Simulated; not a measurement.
# Where a muon stops in NaMgF₃, and what it shows

A positive muon was put into NaMgF₃ as a hydrogen nucleus and the atoms around it relaxed (PBE, 21 atoms, positive charge). The curve is the spin polarisation of such muons in a powder without a field. Only the three nearest nuclei were taken into account, and all of them at rest. The muon's own zero-point motion, large for so light a particle, is left out.

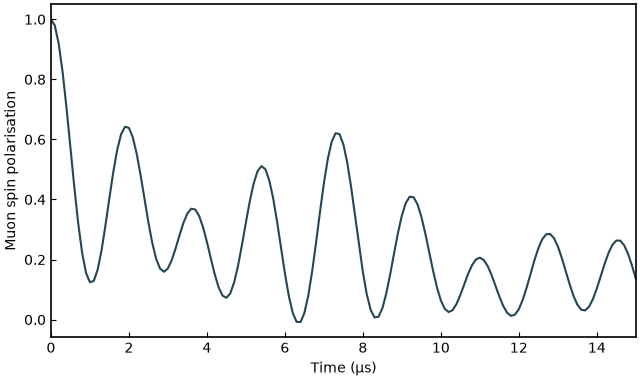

The relaxed muon sits 1.15 Å from a ¹⁹F nucleus and 1.18 Å from another. This is the F–µ–F state, in which the muon draws two fluoride ions towards itself. The polarisation falls to 0.12 at 1.0 µs and then oscillates. The scale is set by the dipolar frequency, 0.238 MHz at this distance, which goes as 1/r³; a measured signal therefore tells how far away these nuclei are. The muon was started from two positions. This one led to the lowest energy.

Values given without a source come from calculations.

Wall times of the underlying runs (relaxation of atoms, PBE, Na4Mg4HF12, 21 atoms, charge +1, k-mesh 2×2×2, cutoff 420 eV): 2 runs, 16 to 36 s each, on 4 threads of Arm Neoverse V2, shared host.
